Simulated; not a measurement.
# Charge states of Br_i in Na₃BrO

A Br interstitial, placed in a void with 6 neighbours (Br_i) in Na₃BrO (Pm3̄m), in a supercell of 60 atoms. The energies are r²SCAN results of an electronic-structure code, at geometries from PBEsol. Formation energies are given with chemical potentials of the pure elements. For Br this is the Br-rich limit, where the defect costs the least; other conditions shift all charge states alike. Each straight piece belongs to one charge state, whose charge is the slope; dots mark the transition levels.

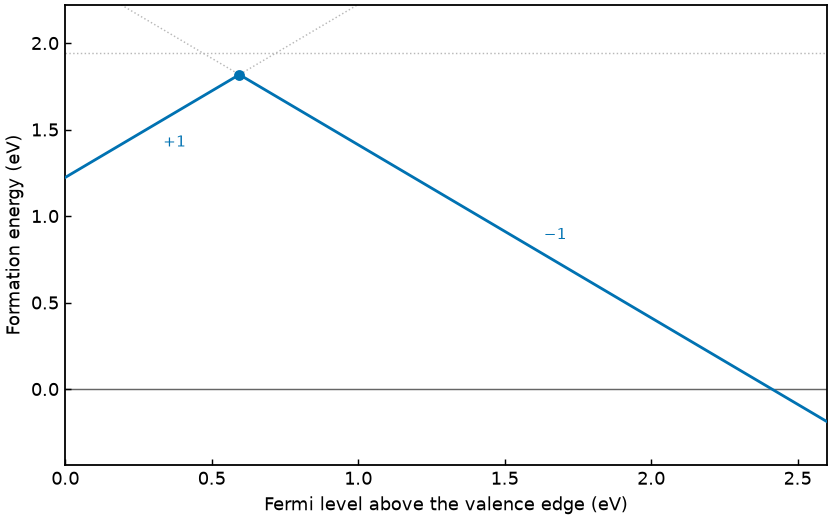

As the Fermi level rises through the gap, the lowest state goes +1 → −1. The transition level is ε(+1/−1) = 0.59 eV above the valence edge. 0 is never the lowest state: the defect goes from +1 straight to −1, which is called negative-U behaviour. The formation energy is negative above about 2.4 eV; the crystal would take up the defect until the Fermi level leaves that range.

Charge states from +1 to −1 were run. Only this site was run; in some charge states another one may be lower. Charged states carry corrections for the periodic images and the potential's zero, of up to 0.43 eV. The gap is 2.60 eV in r²SCAN, as a rule still less than the measured one. The host's structure is taken as given; whether Na₃BrO has it at room conditions isn't tested.

Values given without a source come from calculations.

Measured cost of this study's runs, whether or not they are used above, all on 4 threads of Arm Neoverse V2, shared host:

| run | level | formula | atoms | charge | k-mesh | cutoff | wall time |
| --- | --- | --- | --- | --- | --- | --- | --- |
| SCF | r2SCAN | Na36Br13O12 | 61 | -1 | 1×1×1 | 500 eV | 33 s |
| SCF | r2SCAN, spin-polarised | Na36Br13O12 | 61 | 0 | 1×1×1 | 500 eV | 2.1 min |
| SCF | r2SCAN | Na36Br13O12 | 61 | +1 | 1×1×1 | 500 eV | 31 s |
| SCF | r2SCAN, spin-polarised | Na36Br13O12 | 61 | +1 | 1×1×1 | 500 eV | 2.1 min |
| SCF | r2SCAN | Na3BrO | 15 | 0 | 1×2×2 | 500 eV | 3.5 s |
| SCF and bands | r2SCAN | Na3BrO | 5 | 0 | 6×6×6 | 500 eV | 3.2 s |
| place-levels (post-processing) | r2SCAN | Na36Br13O12 | 61 | 0 | – | – | 0.21 s |

Each time is that of one step. Some steps read the files of earlier runs, which need not all be listed here.
